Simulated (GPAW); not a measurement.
Consider HgSe (F-43m).

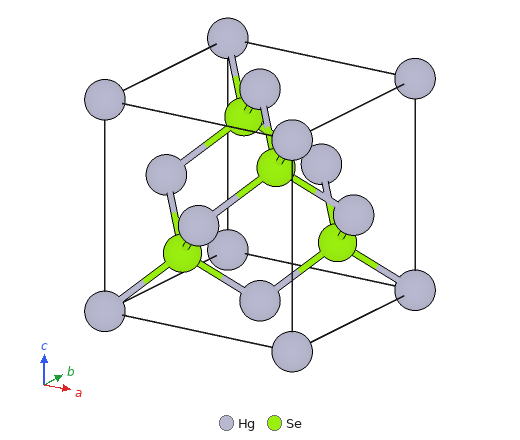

The structure (mercury light grey, selenium green). Bonds to atoms that aren't drawn are left out. Some periodic images of atoms are drawn too.

```
Hg Se
1.0
     0.00000    3.03900    3.03900
     3.03900    0.00000    3.03900
     3.03900    3.03900    0.00000
Hg Se
1 1
Cartesian
  0.0000 0.0000 0.0000
  4.5585 4.5585 4.5585
```

Absorber: atom 2, with 4 Hg at 2.63 Å (tetrahedral, site symmetry -43m). Method: GPAW, LDA, excited-electron core hole (neutral cell), 8-atom cell with 6.1 Å between holes, 3×3×3 k points, dipole transitions, Gaussian full width 2.33 eV up to 4 eV, rising linearly to 3.5 eV at 25 eV, without spin-orbit coupling.

**Question.** What does the Se K edge look like?

Main maxima up to 30 eV above the zero (height): 1.2 eV (1.41), 5.2 eV (1.58), 13.6 eV (1.22), 22.2 eV (1.11) and 29.0 eV (1.25). A K edge sees empty p states on the absorber. 

The Se K spectrum (energy from the lowest empty level; intensity scaled to a mean of 1 over the first 20 eV):

```tsv
E (eV)	intensity
-2.0	0.05
-0.5	0.58
1.0	1.39
2.5	1.14
4.0	1.33
5.5	1.57
7.0	1.07
8.5	0.66
10.0	0.52
11.5	0.78
13.0	1.18
14.5	1.10
16.0	0.82
17.5	0.76
19.0	0.72
20.5	0.91
22.0	1.11
23.5	1.02
25.0	0.97
26.5	1.03
28.0	1.18
29.5	1.23
31.0	1.02
```

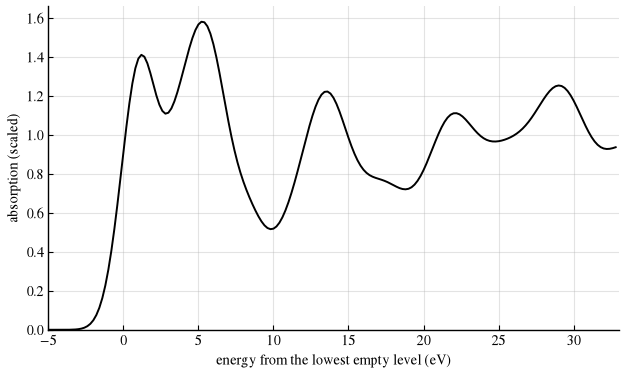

The Se K edge.

The script folds with a Gaussian, whereas the core hole's own line is a Lorentzian, so the onset is too steep and the first peak too high. The unit cell's mesh shows no gap over 0.35 eV. That is right for a metallic compound; for a small-gap or correlated insulator it would be the fault of the functional or of the assumed magnetic order, and the hole would be screened too well. The holes are only 6.1 Å apart, so the shape is probably not converged with cell size; no larger cell was run here. The mesh is coarse (0.34 Å⁻¹ between points), so small maxima may be mesh ripples. Lifetime broadening is put in by hand, and intensities beyond about 20 eV depend on it and on the partial waves. The structure is a published determination, not relaxed.

What the underlying runs cost (GPAW, LDA, HgSe, cutoff 430 eV), all on 2 MPI ranks of Arm Neoverse V2, shared host:

| run | atoms | k-mesh | spectrum's k-mesh | empty bands | core hole | wall time |
| --- | --- | --- | --- | --- | --- | --- |
| SCF | 2 | 7×7×7 | – | – | – | 6.2 s |
| core-level spectrum | 8 | 3×3×3 | 3×3×3 | 136 | XCH | 76 s |

[Banner, clock and machine lines of the logs are left out without a mark of their own.]

[Logs are printed without paths, hosts, clocks, repeated set-up lines and the standing remarks that a program may print on its own settings, such as how far it seeks lower states.]

[Hosts, paths, dates, database ids (printed as entryN), source tags and the programs' standing remarks are cut or masked in the printed files.]

[Lists of maxima count a maximum above −3 eV only where it reaches 4 % of the highest in the window and stands out from its surroundings by 2 % of it (1.5 % where it reaches 55 %); shoulders and weaker maxima are passed over, and of the rest the first, up to two pre-edge ones and the few strongest are named.]
